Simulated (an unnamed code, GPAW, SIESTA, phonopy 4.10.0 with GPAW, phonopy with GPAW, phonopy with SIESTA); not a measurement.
# FeSi2 (Linzhiite): zone-centre modes from displaced atoms

Wanted: relaxed cell and Γ modes of FeSi2 (Linzhiite), from more than one program.

Method: DFT LDA, scalar-relativistic, plane waves, GPAW PAW setups (first level), in GPAW 26.7.0.

**1. The structure**

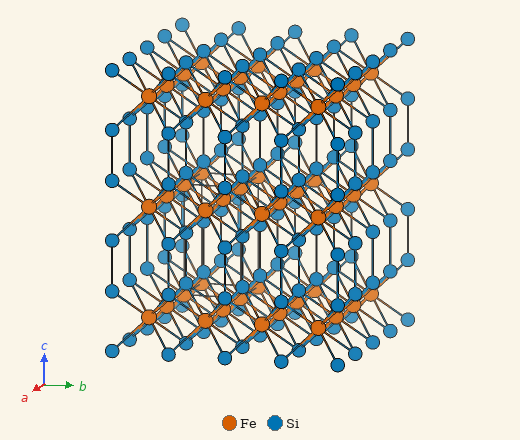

Start, viewed slightly off an axis; iron orange, silicon blue. 3×3×2 cells are drawn. Some periodic images of atoms are drawn too.

**2. A first look**

A cheap run with smearing and empty bands tells whether the crystal has a gap, which sets the smearing width and the k meshes later on.

This step: DFT LDA, scalar-relativistic, plane waves, PAW (unnamed code).

Input file input.yaml:

```yaml
crystal:
  lattice:
    - [2.684, 0.0, 0.0]
    - [0.0, 2.684, 0.0]
    - [0.0, 0.0, 5.128]
  atoms:
    - { symbol: Fe, position: [0.0, 0.0, 0.0] }
    - { symbol: Si, position: [0.5, 0.5, 0.27] }
    - { symbol: Si, position: [0.5, 0.5, 0.73] }
kpoints:
  mp_grid: { grid: [6, 6, 4] }
hamiltonian:
  xc: lda
scf:
  occupations: { method: gaussian, width: 0.1 }
output:
  forces: true
  stress: true
  eigenvalues: true
```

Launch:

```console
dft run input.yaml --threads 4 --pin off --max-ram 9216MiB --backend cpu --events-out ev --progress --plain --runs-dir out
```

Numbers of over 12 decimals in the logs are rounded to 6 here.

Log:

```text
Engine: dft, x86_64-unknown-linux-gnu
Pseudopotentials: kind: paw
Pseudopotential: Fe, paw, valence charge 16, recommended cutoff 420 eV (normal), Fe.paw
Pseudopotential: Si, paw, valence charge 4, recommended cutoff 420 eV (normal), Si.paw
Functional definition: SPW92
  exchange = slater_x
  correlation = pw_c
Crystal: 3 atoms, lattice volume = 36.941 Å³
Basis set: ecut = 420 eV, 741 PW (Γ)
Bands: 16, of which v1, the nominal top of the filled ones, is band 12 counted from 1 (11 counted from 0)
Symmetry: 16 space group operations
Space group: P4/mmm (ITA 123), of the structure as read, at distance tolerance 3.3e-5 Å
k-points: 30 of 144
Non-local potential: Fe, projectors of the file, l = 0: 3, l = 1: 2, l = 2: 3, l = 3: 1
Non-local potential: Si, projectors of the file, l = 0: 2, l = 1: 2, l = 2: 2
PAW form: soft (Blöchl's): semilocal exchange-correlation on the pseudo side does not see the compensation charge
[...]
E_core_change = 0.570197  (= ΣΔE_core)
  E_smearing   = -0.008514  (= −TS)
  E_closure    = 0.000000  (closes the sum)
  Σ components = -5638.889974   (vs F -5638.889974, Δ=0.00e0)
--- Forces (eV/Å), atoms counted from 1 ---
  atom   1  Fe    -0.00000000     0.00000000     0.00000000
  atom   2  Si     0.00000000     0.00000000     0.13741847
  atom   3  Si     0.00000000     0.00000000    -0.13741847
  max |Σ_I F_I| component: 1.48e-31 eV/Å
--- Stress (GPa, compression-positive) ---
       -5.120776       0.000000       0.000000
        0.000000      -5.120776       0.000000
        0.000000       0.000000      -7.333887
  P = ⅓ Tr σ = -5.8585 GPa (-58.585 kbar)
--- Band table (eV; the first three rows and the last of 30) ---
  k-point 0: bands = [... 8 lower, 12.4068, 12.5324, 12.5324, 13.4310, 18.6030, 18.6030, 20.4788, 21.3100]
  k-point 1: bands = [... 8 lower, 12.2478, 12.5104, 12.5104, 13.4313, 18.0840, 18.9836, 18.9836, 20.8153]
  k-point 2: bands = [... 8 lower, 11.7600, 12.4888, 12.4888, 13.4315, 16.5254, 19.6943, 19.6943, 20.5125]
  k-point 29: bands = [... 8 lower, 10.7891, 10.7891, 12.2601, 14.1964, 14.5295, 14.5295, 15.3476, 16.8650]
[key lines of the parts left out:]
SCF converged after 7 iterations
Free energy (F): -5638.889974 eV
Fermi energy:    14.044452 eV
```

The job ended after 7.9 s (4 threads of AMD EPYC 7R43, shared host; peak memory 0.34 GiB).

Numbers from this step:

- pressure: -5.858 GPa
- volume per atom: 12.31 Å³
- gap on the k-mesh: 0 eV

No gap opens on this mesh, so smearing is kept; the start stands at -5.9 GPa.

**3. Relaxing the cell, GPAW LDA**

A level has its own equilibrium cell, which is sought here; levels that aren't relaxed below take the first one's cell. Plane waves don't move with the atoms and converge with the cutoff; the PAW setups add fixed atomic parts.

This step: DFT LDA, scalar-relativistic, plane waves, GPAW PAW setups (GPAW 26.7.0).

Input file relax.py:

```python
import os
import numpy as np
from ase.io import read, write
from gpaw import GPAW, PW, FermiDirac
from ase.constraints import FixSymmetry
from ase.optimize import BFGS
from ase.filters import FrechetCellFilter

def calculator(label):
    return GPAW(mode=PW(650), xc='LDA', kpts={'size': (16, 16, 8), 'gamma': True}, occupations=FermiDirac(0.1),
                convergence={'forces': 1e-4, 'density': 1e-7}, maxiter=200, txt=label + '.txt')

atoms = read('POSCAR')
atoms.set_constraint(FixSymmetry(atoms, symprec=1e-3))
atoms.calc = calculator('relax')
opt = BFGS(FrechetCellFilter(atoms), trajectory='relax.traj')
if not opt.run(fmax=0.002, steps=80):
    raise RuntimeError('relaxation not converged')
print('cell', atoms.cell.cellpar().round(4), 'volume per atom', round(atoms.get_volume() / len(atoms), 4))
```

Input file POSCAR:

```
Fe Si
 1.0000000000000000
     2.6840000000000002    0.0000000000000000    0.0000000000000000
     0.0000000000000000    2.6840000000000002    0.0000000000000000
     0.0000000000000000    0.0000000000000000    5.1280000000000001
 Fe  Si 
   1   2
Direct
  0.0000000000000000  0.0000000000000000  0.0000000000000000
  0.5000000000000000  0.5000000000000000  0.2700000000000000
  0.5000000000000000  0.5000000000000000  0.7300000000000000
```

Launch:

```console
mpirun -n 4 gpaw python relax.py
```

Log:

```text
[clock times left out]
Step          Energy          fmax
BFGS:    0      -23.655658        0.486516
BFGS:    1      -23.661178        0.383622
BFGS:    2      -23.669394        0.041433
BFGS:    3      -23.669496        0.016401
BFGS:    4      -23.669506        0.009297
BFGS:    5      -23.669500        0.005943
BFGS:    6      -23.669491        0.005874
BFGS:    7      -23.669483        0.003659
BFGS:    8      -23.669485        0.001220
cell [ 2.665   2.665   5.0755 90.     90.     90.    ] volume per atom 12.0159
cell [ 2.665   2.665   5.0755 90.     90.     90.    ] volume per atom 12.0159
cell [ 2.665   2.665   5.0755 90.     90.     90.    ] volume per atom 12.0159
cell [ 2.665   2.665   5.0755 90.     90.     90.    ] volume per atom 12.0159
```

The steps of the relaxation:

```
step  energy less that of the first step (eV)  largest force (eV/Å)  volume (Å³)
   1                                   0.0000                0.1451        36.94
   2                                  -0.0055                0.1066        36.75
   3                                  -0.0137                0.0419        36.04
   4                                  -0.0138                0.0166        36.07
   5                                  -0.0138                0.0017        36.06
   6                                  -0.0138                0.0044        36.06
   7                                  -0.0138                0.0053        36.05
   8                                  -0.0138                0.0037        36.05
   9                                  -0.0138                0.0012        36.05
```

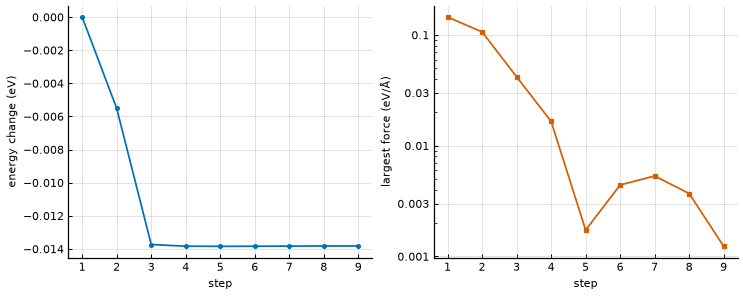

Energy and largest force along the relaxation.

```
conventional cell, symmetrised  before  after  change
                         a (Å)   2.684  2.665  -0.7 %
                         b (Å)   2.684  2.665  -0.7 %
                         c (Å)   5.128  5.076  -1.0 %
              volume (Å³/atom)   12.31  12.02  -2.4 %
```

Final coordinates:

```xyz
3
Lattice="2.6650 0.0000 0.0000 0.0000 2.6650 0.0000 0.0000 0.0000 5.0755" Properties=species:S:1:pos:R:3 pbc="T T T"
Fe    0.0000    0.0000    0.0000
Si    1.3325    1.3325    1.3785
Si    1.3325    1.3325    3.6970
```

Worked out from the results:

```
volume per atom : 12.02 Å³
```

The cutoff is raised for this step, since the stress converges more slowly than the forces and a low one would shrink the cell.

**4. Forces on displaced atoms, GPAW LDA (own cell)**

At the zone centre all cells move alike, so single atoms of the unit cell are moved, by 0.02 Å along the few directions that symmetry leaves unlike.

Input file forces.py:

```python
import os
import numpy as np
from ase.io import read, write
from gpaw import GPAW, PW, FermiDirac
from glob import glob
from ase.parallel import parprint, world

def calculator(label):
    return GPAW(mode=PW(600), xc='LDA', kpts={'size': (16, 16, 8), 'gamma': True}, occupations=FermiDirac(0.1),
                convergence={'forces': 1e-4, 'density': 1e-7}, maxiter=200, txt=label + '.txt')

forces = []
for name in sorted(glob('POSCAR-*')):
    atoms = read(name, format='vasp')
    atoms.calc = calculator(name.replace('POSCAR', 'disp'))
    forces.append(atoms.get_forces())
    parprint(name, 'energy', round(atoms.get_potential_energy(), 6), 'eV  largest force', round(float(abs(forces[-1]).max()), 5), 'eV/A', flush=True)
if world.rank == 0:
    np.save('forces.npy', np.array(forces))
```

Input file POSCAR:

```
Fe Si
 1.0000000000000000
     2.6650073999999999    0.0000000000000000    0.0000000000000000
     0.0000000000000000    2.6650073999999999    0.0000000000000000
     0.0000000000000000    0.0000000000000000    5.0755205999999990
 Fe  Si 
   1   2
Direct
  0.0000000000000000  0.0000000000000000  0.0000000000000000
  0.5000000000000000  0.5000000000000000  0.2715947000000000
  0.5000000000000000  0.5000000000000000  0.7284053000000000
```

Input file displace.py:

```python
import phonopy
from phonopy.interface.calculator import read_crystal_structure, write_supercells_with_displacements

cell, info = read_crystal_structure('POSCAR', interface_mode='vasp')
ph = phonopy.Phonopy(cell, supercell_matrix=[1, 1, 1], primitive_matrix='P')
ph.generate_displacements(distance=0.02)
write_supercells_with_displacements('vasp', ph.supercell, ph.supercells_with_displacements)
ph.save('phonopy_disp.yaml')
print(len(ph.supercells_with_displacements), 'displaced supercells of', len(ph.supercell), 'atoms')
```

Launch:

```console
python displace.py
mpirun -n 4 gpaw python forces.py
```

Log:

```text
POSCAR-001 energy -23.643962 eV  largest force 0.24955 eV/A
POSCAR-002 energy -23.643538 eV  largest force 0.35402 eV/A
POSCAR-003 energy -23.642807 eV  largest force 0.35605 eV/A
```

Numbers from this step:

```yaml
net_force_left_over_by_displaced_cell: 1.00e-5, 1.00e-5, 1.00e-5 eV/Å
```

The largest force components lie between 0.25 and 0.36 eV/Å.

**5. From forces to phonons, GPAW LDA (own cell)**

Forces over shifts give the constants, symmetry fills in the rest, and the drift of the forces is removed so that the acoustic modes vanish at Γ.

Input file phonons.py:

```python
import numpy as np
import phonopy

ph = phonopy.load('phonopy_disp.yaml', produce_fc=False, is_nac=False)
f = np.load('forces.npy')
ph.forces = f - f.mean(axis=1, keepdims=True)
ph.produce_force_constants()
ph.symmetrize_force_constants()
ph.run_qpoints([[0, 0, 0]])
print('THz', np.round(ph.qpoints.frequencies[0], 3))
ph.set_irreps([0, 0, 0], degeneracy_tolerance=0.05)
ph.show_irreps()
```

Launch:

```console
python phonons.py
```

Log:

```text
THz [-0.     0.     0.     6.997  6.997  8.894  8.894 11.09  16.96 ]

-------------------------------
  Irreducible representations
-------------------------------
q-point: [0. 0. 0.]
Point group: 4/mmm
Point group at q-point: 4/mmm

Original rotation matrices:

     1         2         3         4         5         6
 --------  --------  --------  --------  --------  --------
  1  0  0  -1  0  0   0 -1  0   0  1  0  -1  0  0   1  0  0
  0  1  0   0 -1  0   1  0  0  -1  0  0   0 -1  0   0  1  0
  0  0  1   0  0 -1   0  0  1   0  0 -1   0  0  1   0  0 -1

     7         8         9        10        11        12
 --------  --------  --------  --------  --------  --------
  0  1  0   0 -1  0   1  0  0  -1  0  0   0 -1  0   0  1  0
 -1  0  0   1  0  0   0 -1  0   0  1  0  -1  0  0   1  0  0
  0  0  1   0  0 -1   0  0 -1   0  0  1   0  0 -1   0  0  1

    13        14        15        16
 --------  --------  --------  --------
 -1  0  0   1  0  0   0  1  0   0 -1  0
  0  1  0   0 -1  0   1  0  0  -1  0  0
  0  0 -1   0  0  1   0  0 -1   0  0  1

Transformation matrix:

 1.000  0.000  0.000
 0.000  1.000  0.000
 0.000  0.000  1.000

Rotation matrices after transformation matrix:

     E         i        C4        S4        C2        sgh
 --------  --------  --------  --------  --------  --------
  1  0  0  -1  0  0   0 -1  0   0  1  0  -1  0  0   1  0  0
  0  1  0   0 -1  0   1  0  0  -1  0  0   0 -1  0   0  1  0
  0  0  1   0  0 -1   0  0  1   0  0 -1   0  0  1   0  0 -1

    C4        S4        C2'       sgv      C2''       sgd
 --------  --------  --------  --------  --------  --------
  0  1  0   0 -1  0   1  0  0  -1  0  0   0 -1  0   0  1  0
 -1  0  0   1  0  0   0 -1  0   0  1  0  -1  0  0   1  0  0
  0  0  1   0  0 -1   0  0 -1   0  0  1   0  0 -1   0  0  1

    C2'       sgv      C2''       sgd
 --------  --------  --------  --------
 -1  0  0   1  0  0   0  1  0   0 -1  0
  0  1  0   0 -1  0   1  0  0  -1  0  0
  0  0 -1   0  0  1   0  0 -1   0  0  1

Character table:

  1 (  -0.000): Not found. Try adjusting tolerance value in IRREPS.
    ( 3,   0.0) ( 3, 180.0) ( 1,   0.0) ( 1, 180.0) ( 1, 180.0) ( 1,   0.0)
    ( 1,   0.0) ( 1, 180.0) ( 1, 180.0) ( 1,   0.0) ( 1, 180.0) ( 1,   0.0)
    ( 1, 180.0) ( 1,   0.0) ( 1, 180.0) ( 1,   0.0)

  4 (   6.997): Eg
    ( 2,   0.0) ( 2,   0.0) ( 0,   0.0) ( 0,   0.0) ( 2, 180.0) ( 2, 180.0)
    ( 0,   0.0) ( 0,   0.0) ( 0,   0.0) ( 0,   0.0) ( 0,   0.0) ( 0,   0.0)
    ( 0,   0.0) ( 0,   0.0) ( 0,   0.0) ( 0,   0.0)

  6 (   8.894): Eu
    ( 2,   0.0) ( 2, 180.0) ( 0,   0.0) ( 0,   0.0) ( 2, 180.0) ( 2,   0.0)
    ( 0,   0.0) ( 0,   0.0) ( 0,   0.0) ( 0,   0.0) ( 0,   0.0) ( 0,   0.0)
    ( 0,   0.0) ( 0,   0.0) ( 0,   0.0) ( 0,   0.0)

  8 (  11.090): A2u
    ( 1,   0.0) ( 1, 180.0) ( 1,   0.0) ( 1, 180.0) ( 1,   0.0) ( 1, 180.0)
    ( 1,   0.0) ( 1, 180.0) ( 1, 180.0) ( 1,   0.0) ( 1, 180.0) ( 1,   0.0)
    ( 1, 180.0) ( 1,   0.0) ( 1, 180.0) ( 1,   0.0)

  9 (  16.960): A1g
    ( 1,   0.0) ( 1,   0.0) ( 1,   0.0) ( 1,   0.0) ( 1,   0.0) ( 1,   0.0)
    ( 1,   0.0) ( 1,   0.0) ( 1,   0.0) ( 1,   0.0) ( 1,   0.0) ( 1,   0.0)
    ( 1,   0.0) ( 1,   0.0) ( 1,   0.0) ( 1,   0.0)
```

Worked out from the results:

```
highest optical zone-centre mode (no LO-TO term) : 565.7 cm⁻¹
lowest optical zone-centre mode                  : 233.4 cm⁻¹
```

No LO-TO term; unit eigenvectors of the mass-weighted matrix. The modes at Γ (shares of kinetic energy by element, %):

```
mode  frequency (cm⁻¹)  Fe %  Si %
   1               0.0    50    50
   2               0.0    50    50
   3               0.0    50    50
   4             233.4     0   100
   5             233.4     0   100
   6             296.7    50    50
   7             296.7    50    50
   8             369.9    50    50
   9             565.7     0   100
```

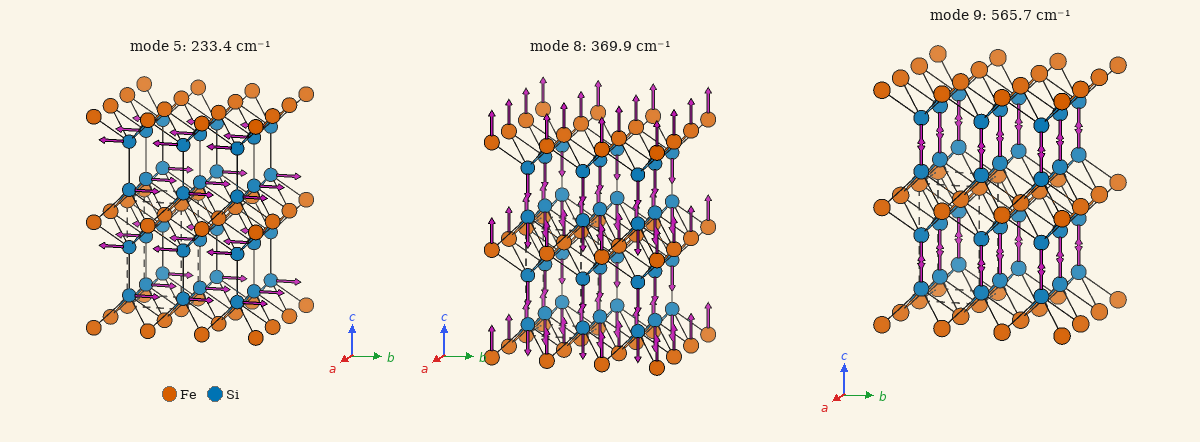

Displacement patterns of modes 5, 8 and 9 at Γ; arrows are exaggerated. 3×3×2 cells are drawn. Some periodic images of atoms are drawn too.

The lowest optical mode at Γ lies at 233 cm⁻¹.

**6. The level's own cell, SIESTA LDA DZP**

A level has its own equilibrium cell, which is sought here; levels that aren't relaxed below take the first one's cell. Strictly confined atomic orbitals (DZP) keep the basis small; forces then carry an error of the basis and a ripple from the real-space grid.

This step: DFT LDA, numerical atomic orbitals (DZP), PseudoDojo norm-conserving pseudopotentials converted to PSML (SIESTA 5.4.2).

Input file relax.py:

```python
import os
import numpy as np
from ase.io import read, write
from ase.units import Rydberg
from ase.calculators.siesta import Siesta
from ase.calculators.siesta.parameters import Species
from ase.constraints import FixSymmetry
from ase.optimize import BFGS
from ase.filters import FrechetCellFilter

def calculator(label):
    return Siesta(label='siesta', directory=label, command='mpirun -n 4 siesta < PREFIX.fdf > PREFIX.out', xc='PW92', basis_set='DZP',
                  energy_shift=0.005 * Rydberg, mesh_cutoff=800 * Rydberg, spin='non-polarized', pseudo_path=os.path.abspath('pseudo'), symlink_pseudos=True,
                  species=[Species(symbol=e, basis_set='DZP', pseudopotential=e + '.psml') for e in ['Fe', 'Si']],
                  fdf_arguments={'kgrid.MonkhorstPack': ['16 0 0 0.0', '0 16 0 0.0', '0 0 8 0.0'], 'SCF.DM.Tolerance': 1e-6, 'MaxSCFIterations': 200, 'SCF.MustConverge': True,
                                 'ElectronicTemperature': '0.1 eV', 'SCF.Mixer.Weight': 0.2, 'SCF.Mixer.History': 8, 'Diag.ParallelOverK': True,
                                 'Grid.CellSampling': ['0.5 0.5 0.0', '0.5 0.0 0.5', '0.0 0.5 0.5']})

atoms = read('POSCAR')
atoms.set_constraint(FixSymmetry(atoms, symprec=1e-3))
atoms.calc = calculator('relax')
opt = BFGS(FrechetCellFilter(atoms), trajectory='relax.traj')
if not opt.run(fmax=0.002, steps=80):
    raise RuntimeError('relaxation not converged')
print('cell', atoms.cell.cellpar().round(4), 'volume per atom', round(atoms.get_volume() / len(atoms), 4))
```

POSCAR is that of step 4.

Launch:

```console
python relax.py
```

Log:

```text
[clock times left out]
Step          Energy          fmax
BFGS:    0    -3640.920233        0.120339
BFGS:    1    -3640.920709        0.092167
BFGS:    2    -3640.921282        0.040880
BFGS:    3    -3640.921342        0.030508
BFGS:    4    -3640.921398        0.020721
BFGS:    5    -3640.921405        0.016656
BFGS:    6    -3640.921415        0.006995
BFGS:    7    -3640.921418        0.003136
BFGS:    8    -3640.921418        0.000342
cell [ 2.6568  2.6568  5.073  90.     90.     90.    ] volume per atom 11.9359
```

Relaxation path:

```
step  energy less that of the first step (eV)  largest force (eV/Å)  volume (Å³)
   1                                   0.0000                0.0509        36.05
   2                                  -0.0005                0.0177        35.99
   3                                  -0.0010                0.0409        35.85
   4                                  -0.0011                0.0305        35.83
   5                                  -0.0012                0.0002        35.80
   6                                  -0.0012                0.0043        35.80
   7                                  -0.0012                0.0070        35.81
   8                                  -0.0012                0.0031        35.81
   9                                  -0.0012                0.0003        35.81
```

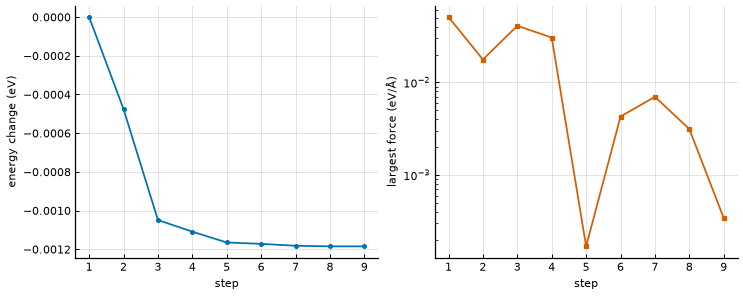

Energy and largest force along the relaxation.

```
conventional cell, symmetrised  before  after  change
                         a (Å)   2.665  2.657  -0.3 %
                         b (Å)   2.665  2.657  -0.3 %
                         c (Å)   5.076  5.073  -0.1 %
              volume (Å³/atom)   12.02  11.94  -0.7 %
```

The relaxed structure:

```cif
data_structure
_symmetry_space_group_name_H-M 'P 1'
_symmetry_Int_Tables_number 1
_cell_length_a 2.6568
_cell_length_b 2.6568
_cell_length_c 5.0730
_cell_angle_alpha 90.000
_cell_angle_beta 90.000
_cell_angle_gamma 90.000
_cell_volume 35.81
loop_
_atom_site_label
_atom_site_type_symbol
_atom_site_fract_x
_atom_site_fract_y
_atom_site_fract_z
_atom_site_occupancy
Fe1 Fe 0.00000 0.00000 0.00000 1
Si2 Si 0.50000 0.50000 0.27158 1
Si3 Si 0.50000 0.50000 0.72842 1
```

Numbers from this step:

- volume per atom: 11.94 Å³

Its volume is 0.7 % below that of the first level.

(Part 1 of 2 ends here.)

[Host names and launcher messages were left out of these logs when they were recorded.]

[Logs are printed without paths, hosts, clocks, repeated set-up lines and the standing remarks that a program may print on its own settings, such as how far it seeks lower states.]

[Hosts, paths, dates, database ids (printed as entryN), source tags and the programs' standing remarks are cut or masked in the printed files.]
